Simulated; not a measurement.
**Al: one atom moved over a plane**

This session takes Al and sets out to map the energy of atom 1 (Al) over a plane.

Method: DFT LDA, scalar-relativistic, plane waves, PAW.

**1. The structure to begin with**

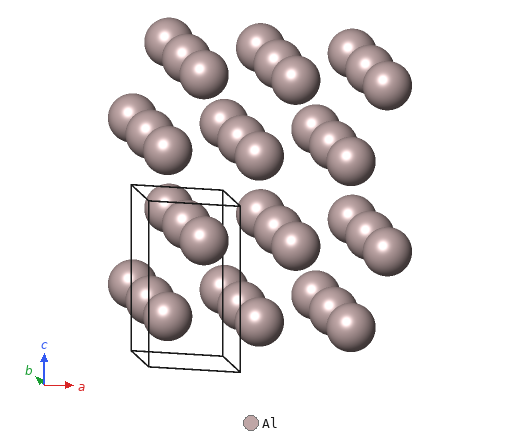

Start, viewed slightly off an axis; aluminium light grey. 3×3×2 cells are drawn.

Structure file:

```
Al
1.0
     2.81246    0.00000    0.00000
    -1.40623    2.43566    0.00000
     0.00000    0.00000    4.86685
Al
2
Cartesian
  1.4062 0.8119 3.6501
  0.0000 1.6238 1.2167
```

Source of the structure: the Materials Project (structure only).

**2. A first look at the start**

input.yaml reads:

```yaml
crystal:
  lattice:
    - [2.8124553515, 0.0, 0.0]
    - [-1.4062276757, 2.4356577814, 0.0]
    - [0.0, 0.0, 4.86685]
  atoms:
    - { symbol: Al, position: [0.66666667, 0.33333333, 0.75] }
    - { symbol: Al, position: [0.33333333, 0.66666667, 0.25] }
basis:
  ecutwfc: 420
kpoints:
  mp_grid: { grid: [9, 9, 4] }
hamiltonian:
  xc: lda
scf:
  occupations: { method: gaussian, width: 0.1 }
output:
  forces: true
  stress: true
  eigenvalues: true
```

The program printed (excerpt; [...] marks lines left out):

```text
Warning: RAYON_NUM_THREADS=1 ignored (pool sized by the plan → 1); use --threads N
[...]
Pseudopotentials: kind: paw
Pseudopotential: Al, paw, valence charge 3, recommended cutoff 420 eV (normal), Al.paw
Functional definition: SPW92
[...]
Crystal: 2 atoms, lattice volume = 33.339 Å³
Basis set: ecut = 420 eV, 665 PW (Γ)
Bands: 7, of which v1, the nominal top of the filled ones, is band 3 counted from 1 (2 counted from 0)
Symmetry: 24 space group operations
Space group: P63/mmc (ITA 194), of the structure as read, at distance tolerance 3.2e-5 Å
k-points: 36 of 324
[...]
SCF iter   1: F=—  HF=-1025.668858 eV  |F-HF|=—  |Δ(HF+E_count)|=         —  Δρ=3.91e-3  dr2=5.37e-3  ethr=1.77e-3  ⟨swp⟩=5.4  Hψ=2126  notcnv=0
[...]
SCF iter   6: F=-1025.666729 eV  HF=-1025.666729 eV  |F-HF|=2.27e-13  |Δ(HF+E_count)|=  2.59e-11  Δρ=3.59e-8  dr2=4.06e-13  ethr=2.32e-12  ⟨swp⟩=2.2  Hψ=964  notcnv=0
[...]
SCF converged after 6 iterations
Free energy (F): -1025.666729 eV
[...]
E sigma→0 (E₀):  -1025.665420 eV
Entropy (-TS):   -0.002617 eV (-1.309 meV/atom)
Fermi energy:    7.576910 eV
[...]
--- Forces (eV/Å), atoms counted from 1 ---
  atom   1  Al    -0.00000000     0.00000000    -0.00000000
  atom   2  Al     0.00000000    -0.00000000     0.00000000
[...]
--- Stress (GPa, compression-positive) ---
       -2.743891      -0.000000      -0.000000
       -0.000000      -2.743891      -0.000000
       -0.000000      -0.000000      -2.458146
  P = ⅓ Tr σ = -2.6486 GPa (-26.486 kbar)
--- Band table (eV; the first three rows and the last of 36) ---
  k-point 0: bands = ["-3.3999", "2.5466", "2.8570", "18.6687", "18.9137", "18.9137", "19.1622"]
[...]
```

It took 0.41 s on 1 thread of an x86-64 CPU, shared host; peak memory 0.32 GiB.

No relaxation comes first: the listed cell is the starting point.

**3. The reference: the undisturbed cell on the scan's mesh**

input.yaml reads:

```yaml
crystal:
  lattice:
    - [2.8124553515, 0.0, 0.0]
    - [-1.4062276757, 2.4356577814, 0.0]
    - [0.0, 0.0, 4.86685]
  atoms:
    - { symbol: Al, position: [0.6666666667, 0.3333333333, 0.75] }
    - { symbol: Al, position: [0.3333333333, 0.6666666667, 0.25] }
basis:
  ecutwfc: 420
kpoints:
  mp_grid: { grid: [21, 21, 10] }
hamiltonian:
  xc: lda
scf:
  occupations: { method: gaussian, width: 0.15 }
output:
  forces: true
  stress: true
  eigenvalues: true
```

The program printed (excerpt; [...] marks lines left out):

```text
Warning: RAYON_NUM_THREADS=1 ignored (pool sized by the plan → 1); use --threads N
[...]
Pseudopotentials: kind: paw
Pseudopotential: Al, paw, valence charge 3, recommended cutoff 420 eV (normal), Al.paw
Functional definition: SPW92
[...]
Crystal: 2 atoms, lattice volume = 33.339 Å³
Basis set: ecut = 420 eV, 665 PW (Γ)
Bands: 7, of which v1, the nominal top of the filled ones, is band 3 counted from 1 (2 counted from 0)
Symmetry: 24 space group operations
Space group: P63/mmc (ITA 194), of the structure as read, at distance tolerance 3.2e-5 Å
k-points: 288 of 4410
[...]
SCF iter   1: F=—  HF=-1025.670513 eV  |F-HF|=—  |Δ(HF+E_count)|=         —  Δρ=3.71e-3  dr2=4.78e-3  ethr=1.77e-3  ⟨swp⟩=5.3  Hψ=16257  notcnv=0
[...]
SCF iter   6: F=-1025.668624 eV  HF=-1025.668624 eV  |F-HF|=9.09e-13  |Δ(HF+E_count)|=  1.75e-10  Δρ=5.58e-8  dr2=1.13e-12  ethr=1.38e-11  ⟨swp⟩=1.9  Hψ=6978  notcnv=0
[...]
SCF converged after 6 iterations
Free energy (F): -1025.668624 eV
[...]
E sigma→0 (E₀):  -1025.663218 eV
Entropy (-TS):   -0.010812 eV (-5.406 meV/atom)
Fermi energy:    7.596569 eV
[...]
--- Forces (eV/Å), atoms counted from 1 ---
  atom   1  Al     0.00000000     0.00000000    -0.00000000
  atom   2  Al    -0.00000000    -0.00000000     0.00000000
[...]
--- Stress (GPa, compression-positive) ---
       -2.291115      -0.000000      -0.000000
       -0.000000      -2.291115      -0.000000
       -0.000000      -0.000000      -4.384423
  P = ⅓ Tr σ = -2.9889 GPa (-29.889 kbar)
--- Band table (eV; the first three rows and the last of 288) ---
  k-point 0: bands = ["-3.4002", "2.5458", "2.8571", "18.6685", "18.9127", "18.9127", "19.1620"]
[...]
```

Run time: 2.2 s. Hardware: 1 thread of an x86-64 CPU, shared host; peak memory 0.4 GiB.

The reference gives a free energy of -1025.6686 eV, pressure -2.99 GPa, largest force 0.000 eV/Å and gap on the mesh none (metal).

**4. Setting up one atom moved over a plane**

Atom 1 (Al) is moved by p along (0.707, 0.707, 0.000) and q along (0.000, 0.000, 1.000) (Å), all else fixed; its images in the other cells move with it. Points alike by symmetry are run once.

**5. p = -0.300, q = -0.300**

Changes to input.yaml since step 3:

```diff
@@ -6,3 +6,3 @@
   atoms:
-    - { symbol: Al, position: [0.6666666667, 0.3333333333, 0.75] }
+    - { symbol: Al, position: [0.5476935703, 0.2462389821, 0.6883584865] }
     - { symbol: Al, position: [0.3333333333, 0.6666666667, 0.25] }
```

The program printed (excerpt; [...] marks lines left out):

```text
Warning: RAYON_NUM_THREADS=1 ignored (pool sized by the plan → 1); use --threads N
[...]
Pseudopotentials: kind: paw
Pseudopotential: Al, paw, valence charge 3, recommended cutoff 420 eV (normal), Al.paw
Functional definition: SPW92
[...]
Crystal: 2 atoms, lattice volume = 33.339 Å³
Basis set: ecut = 420 eV, 665 PW (Γ)
Bands: 7, of which v1, the nominal top of the filled ones, is band 3 counted from 1 (2 counted from 0)
Symmetry: 2 space group operations
Space group: P-1 (ITA 2), of the structure as read, at distance tolerance 3.2e-5 Å
k-points: 2206 of 4410
[...]
SCF iter   1: F=—  HF=-1025.465667 eV  |F-HF|=—  |Δ(HF+E_count)|=         —  Δρ=3.57e-3  dr2=4.49e-3  ethr=1.77e-3  ⟨swp⟩=5.2  Hψ=124300  notcnv=0
[...]
SCF iter   6: F=-1025.463916 eV  HF=-1025.463916 eV  |F-HF|=1.80e-10  |Δ(HF+E_count)|=   1.65e-8  Δρ=1.26e-6  dr2=5.47e-10  ethr=1.93e-10  ⟨swp⟩=2.3  Hψ=55733  notcnv=0
[...]
SCF converged after 6 iterations
Free energy (F): -1025.463916 eV
[...]
E sigma→0 (E₀):  -1025.459081 eV
Entropy (-TS):   -0.009670 eV (-4.835 meV/atom)
Fermi energy:    7.570004 eV
[...]
--- Forces (eV/Å), atoms counted from 1 ---
  atom   1  Al     0.10986634     0.23015548     1.28802177
  atom   2  Al    -0.10986634    -0.23015548    -1.28802177
[...]
--- Stress (GPa, compression-positive) ---
       -0.821649      -0.462839       0.944898
       -0.462839       0.005112       1.967033
        0.944898       1.967033       2.220223
  P = ⅓ Tr σ = 0.4679 GPa (4.679 kbar)
--- Band table (eV; the first three rows and the last of 2206) ---
  k-point 0: bands = ["-3.5810", "2.5390", "2.9918", "18.1238", "18.5075", "18.8976", "19.0036"]
[...]
```

Run time: 18 s. Hardware: 1 thread of an x86-64 CPU, shared host; peak memory 0.91 GiB.

**6. Point p = -0.300, q = 0.000**

Changes to input.yaml since step 5:

```diff
@@ -6,3 +6,3 @@
   atoms:
-    - { symbol: Al, position: [0.5476935703, 0.2462389821, 0.6883584865] }
+    - { symbol: Al, position: [0.5476935703, 0.2462389821, 0.75] }
     - { symbol: Al, position: [0.3333333333, 0.6666666667, 0.25] }
```

The program printed (excerpt; [...] marks lines left out):

```text
Warning: RAYON_NUM_THREADS=1 ignored (pool sized by the plan → 1); use --threads N
[...]
Pseudopotentials: kind: paw
Pseudopotential: Al, paw, valence charge 3, recommended cutoff 420 eV (normal), Al.paw
Functional definition: SPW92
[...]
Crystal: 2 atoms, lattice volume = 33.339 Å³
Basis set: ecut = 420 eV, 665 PW (Γ)
Bands: 7, of which v1, the nominal top of the filled ones, is band 3 counted from 1 (2 counted from 0)
Symmetry: 4 space group operations
Space group: P21/m (ITA 11), of the structure as read, at distance tolerance 3.2e-5 Å
k-points: 1326 of 4410
[...]
SCF iter   1: F=—  HF=-1025.645544 eV  |F-HF|=—  |Δ(HF+E_count)|=         —  Δρ=3.49e-3  dr2=4.19e-3  ethr=1.77e-3  ⟨swp⟩=5.2  Hψ=74178  notcnv=0
[...]
SCF iter   6: F=-1025.643876 eV  HF=-1025.643876 eV  |F-HF|=4.55e-13  |Δ(HF+E_count)|=  1.11e-10  Δρ=4.82e-8  dr2=6.25e-13  ethr=8.78e-12  ⟨swp⟩=1.8  Hψ=31658  notcnv=0
[...]
SCF converged after 6 iterations
Free energy (F): -1025.643876 eV
[...]
E sigma→0 (E₀):  -1025.638521 eV
Entropy (-TS):   -0.010710 eV (-5.355 meV/atom)
Fermi energy:    7.588018 eV
[...]
--- Forces (eV/Å), atoms counted from 1 ---
  atom   1  Al     0.06628383     0.13693691     0.00000000
  atom   2  Al    -0.06628383    -0.13693691     0.00000000
[...]
--- Stress (GPa, compression-positive) ---
       -1.931928       0.260994       0.000000
        0.260994      -2.389781       0.000000
        0.000000       0.000000      -3.270537
  P = ⅓ Tr σ = -2.5307 GPa (-25.307 kbar)
--- Band table (eV; the first three rows and the last of 1326) ---
  k-point 0: bands = ["-3.4019", "2.5451", "2.8500", "18.2066", "18.8631", "19.1668", "19.2580"]
[...]
```

It took 11 s on 1 thread of an x86-64 CPU, shared host; peak memory 0.68 GiB.

**7. p = 0.000, q = -0.300**

Changes to input.yaml since step 6:

```diff
@@ -6,3 +6,3 @@
   atoms:
-    - { symbol: Al, position: [0.5476935703, 0.2462389821, 0.75] }
+    - { symbol: Al, position: [0.6666666667, 0.3333333333, 0.6883584865] }
     - { symbol: Al, position: [0.3333333333, 0.6666666667, 0.25] }
```

The program printed (excerpt; [...] marks lines left out):

```text
Warning: RAYON_NUM_THREADS=1 ignored (pool sized by the plan → 1); use --threads N
[...]
Pseudopotentials: kind: paw
Pseudopotential: Al, paw, valence charge 3, recommended cutoff 420 eV (normal), Al.paw
Functional definition: SPW92
[...]
Crystal: 2 atoms, lattice volume = 33.339 Å³
Basis set: ecut = 420 eV, 665 PW (Γ)
Bands: 7, of which v1, the nominal top of the filled ones, is band 3 counted from 1 (2 counted from 0)
Symmetry: 12 space group operations
Space group: P-3m1 (ITA 164), of the structure as read, at distance tolerance 3.2e-5 Å
k-points: 436 of 4410
[...]
SCF iter   1: F=—  HF=-1025.507250 eV  |F-HF|=—  |Δ(HF+E_count)|=         —  Δρ=3.71e-3  dr2=4.81e-3  ethr=1.77e-3  ⟨swp⟩=5.2  Hψ=24848  notcnv=0
[...]
SCF iter   6: F=-1025.505347 eV  HF=-1025.505347 eV  |F-HF|=2.96e-12  |Δ(HF+E_count)|=   2.34e-9  Δρ=2.62e-7  dr2=1.75e-11  ethr=9.88e-11  ⟨swp⟩=2.3  Hψ=10934  notcnv=0
[...]
SCF converged after 6 iterations
Free energy (F): -1025.505347 eV
[...]
E sigma→0 (E₀):  -1025.500550 eV
Entropy (-TS):   -0.009595 eV (-4.797 meV/atom)
Fermi energy:    7.578724 eV
[...]
--- Forces (eV/Å), atoms counted from 1 ---
  atom   1  Al    -0.00000000    -0.00000000     1.16887049
  atom   2  Al     0.00000000     0.00000000    -1.16887049
[...]
--- Stress (GPa, compression-positive) ---
       -0.508213      -0.000000      -0.000000
       -0.000000      -0.508213      -0.000000
       -0.000000      -0.000000       0.631557
  P = ⅓ Tr σ = -0.1283 GPa (-1.283 kbar)
--- Band table (eV; the first three rows and the last of 436) ---
  k-point 0: bands = ["-3.5798", "2.5391", "2.9990", "18.5737", "18.5737", "18.8110", "18.9198"]
[...]
```

Wall time 3.5 s (1 thread of an x86-64 CPU, shared host); peak memory 0.44 GiB.

(Part 1 of 2 ends here.)
